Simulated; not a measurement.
The crystal is BaH2 (Pnma).

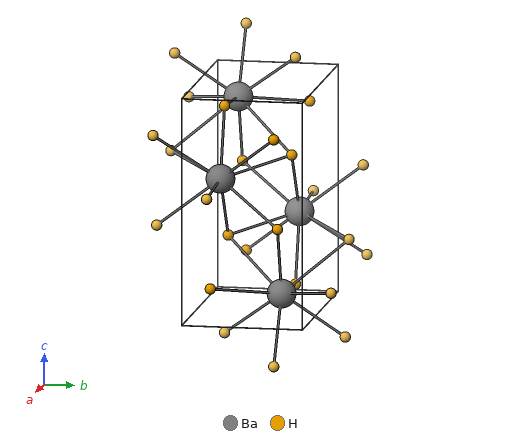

The structure (barium grey, hydrogen orange). Some periodic images of atoms are drawn too.

```yaml
crystal:
  lattice:
    - [6.79200, 0.00000, 0.00000]
    - [0.00000, 4.16800, 0.00000]
    - [0.00000, 0.00000, 7.85800]
  atoms:
    - { symbol: Ba, position: [0.26029, 0.25000, 0.88863] }
    - { symbol: Ba, position: [0.23971, 0.75000, 0.38863] }
    - { symbol: Ba, position: [0.76029, 0.25000, 0.61137] }
    - { symbol: Ba, position: [0.73971, 0.75000, 0.11137] }
    - { symbol: H, position: [0.04300, 0.25000, 0.17400] }
    - { symbol: H, position: [0.45700, 0.75000, 0.67400] }
    - { symbol: H, position: [0.54300, 0.25000, 0.32600] }
    - { symbol: H, position: [0.95700, 0.75000, 0.82600] }
    - { symbol: H, position: [0.64600, 0.25000, 0.91350] }
    - { symbol: H, position: [0.85400, 0.75000, 0.41350] }
    - { symbol: H, position: [0.14600, 0.25000, 0.58650] }
    - { symbol: H, position: [0.35400, 0.75000, 0.08650] }
```

The cell and positions come from the Crystallography Open Database and are kept as given unless a step says otherwise. Spin-orbit coupling is left out unless a run names it.

Gaps computed with an electronic-structure code without a self-energy: LDA 2.63 eV, LDA+SOC 2.63 eV, r2SCAN 3.36 eV, HSE06 3.90 eV and PBE0 4.61 eV.

Question: What gap should G0W0 on LDA give (2×4×2 mesh, 1022 empty bands, screening to 160 eV, PAW set soft_1 files)?

About 4.58 eV: on its mesh the run moves the gap from 2.80 eV by +1.78 eV. Among the scalar-relativistic levels given, PBE0 is nearest (+0.03 eV). Bands and cutoff are finite, so the gap is not at the basis limit. The miss can reach some tenths of an eV and take either sign; the mesh is an error of its own. The 2×4×2 mesh is coarse for this cell (its supercell is 14 Å along the shortest edge). The RPA ε∞ on it, from the LDA start, is 3.99, 4.32 and 4.44; such meshes misread the long-range screening, most where the gap is narrow. The many-body steps are scalar-relativistic: spin-orbit coupling is not in them.

Wall times in the study that this comes from, which may hold more runs than are used here (BaH2, 12 atoms), all on 1 × NVIDIA H100 80GB HBM3 (shared by up to 6 runs) with 3 threads of AMD EPYC 7R13 (Zen 3), shared host:

| run | level | k-mesh | cutoff | empty bands | screening cutoff | frequencies | wall time |
| --- | --- | --- | --- | --- | --- | --- | --- |
| SCF and bands | LDA | 4×6×4 | 420 eV | – | – | – | 10 s |
| G0W0 | LDA | 2×4×2 | 420 eV | 1022 | 160 eV | contour deformation | 51 s |
| SCF and bands | HSE06 | 2×4×2 | 420 eV | – | – | – | 30 s |
| SCF and bands | r2SCAN | 4×6×4 | 500 eV | – | – | – | 16 s |
| SCF and bands | LDA, spin-orbit | 4×6×4 | 420 eV | – | – | – | 17 s |
| SCF and bands | PBE0 | 2×4×2 | 420 eV | – | – | – | 31 s |

[Paths, hosts, dates, memory and timing lines, banners, echoed tables and standing remarks are left out of the program output.]

[Logs are printed without paths, hosts, clocks, repeated set-up lines and the standing remarks that a program may print on its own settings, such as how far it seeks lower states.]

[Runs of the session that timed out or met a known fault of the program may be left out.]

[Cells called generated may have been cut or substituted from an entry of the Crystallography Open Database or the Materials Project.]

[Hosts, paths, dates, database ids (printed as entryN), source tags and the programs' standing remarks are cut or masked in the printed files.]
